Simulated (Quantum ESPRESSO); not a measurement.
# Li₂O: infrared lines

Li₂O in the cubic space group Fm3̄m; a = 4.622 Å. The modes were computed with PBE in Quantum ESPRESSO (a plane-wave cutoff of 1143 eV and 12 × 12 × 12 k-points), at the computed lattice constants. Each line is drawn with a width of 8 cm⁻¹, chosen for the plot; the lines are those of transverse modes, and the longitudinal ones of polar modes lie higher.

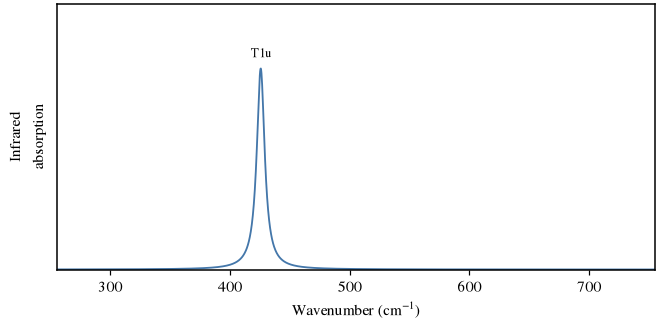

Of the 9 modes at the zone centre three are acoustic. The other 6 lie at two frequencies. Only the T1u mode at 425.8 cm⁻¹ shows in the infrared spectrum.

| frequency (cm⁻¹) | modes | symmetry | infrared (strongest = 100) |
| --- | --- | --- | --- |
| 425.8 | 3 | T1u | 100 |
| 521.8 | 3 | T2g | 0 |

Wall times in the study that this comes from, which may hold more runs than are used here (PBE, Li2O, 3 atoms, k-mesh 12×12×12, cutoff 84 Ry), on shared hosts:

| program | run | hardware | wall time |
| --- | --- | --- | --- |
| Quantum ESPRESSO's pw.x | SCF | 4 MPI ranks of Arm Neoverse V2 | 6.3 s |
| Quantum ESPRESSO's ph.x | phonons by linear response | 4 MPI ranks of Arm Neoverse V2 | 2.2 min |
| Quantum ESPRESSO's dynmat.x | zone-centre modes, IR and Raman | 1 thread of Arm Neoverse V2 | 0.47 s |

Each time is that of one step. Some steps read the files of earlier runs, which need not all be listed here.

[This study's Quantum ESPRESSO runs used version 7.5.]
